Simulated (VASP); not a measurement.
# CoSi₂: zone-centre modes as displacements

CoSi₂ (space group Fm3̄m, No. 225). The arrows show how the atoms move in two of the vibrations at the zone centre; half a period later all arrows turn round. Modes computed with vdW-DF-cx in VASP, at the computed lattice constants.

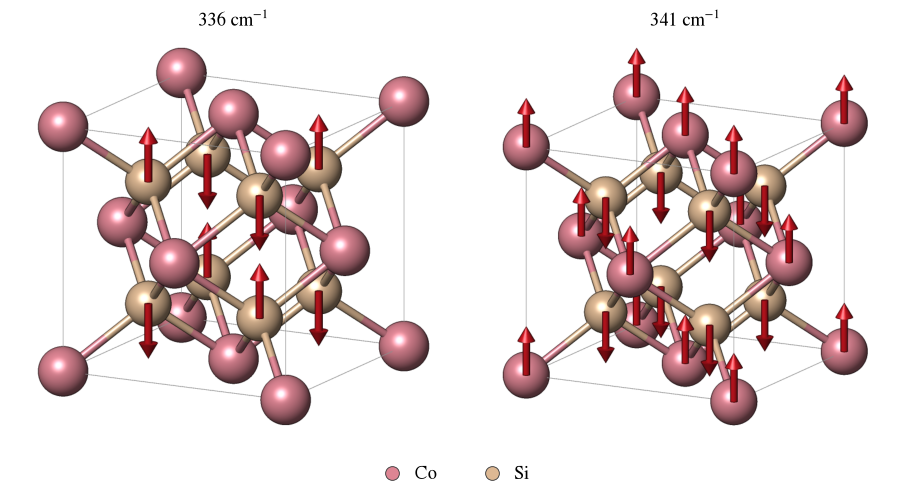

- The mode at 336 cm⁻¹ is threefold, so the motion can also point elsewhere; in it only Si atoms move.
- The mode at 341 cm⁻¹ is threefold, so the motion can also point elsewhere; in it Si has 51 % of the kinetic energy.

The run is spin-polarised.

Cost of the run (VASP, finite displacements, vdW-DF-cx, spin-polarised, CoSi2, 3 atoms, k-mesh 12×12×12, cutoff 450 eV): 5.9 min of wall time on 8 MPI ranks of AMD EPYC 7R43 (Zen 3), shared host.
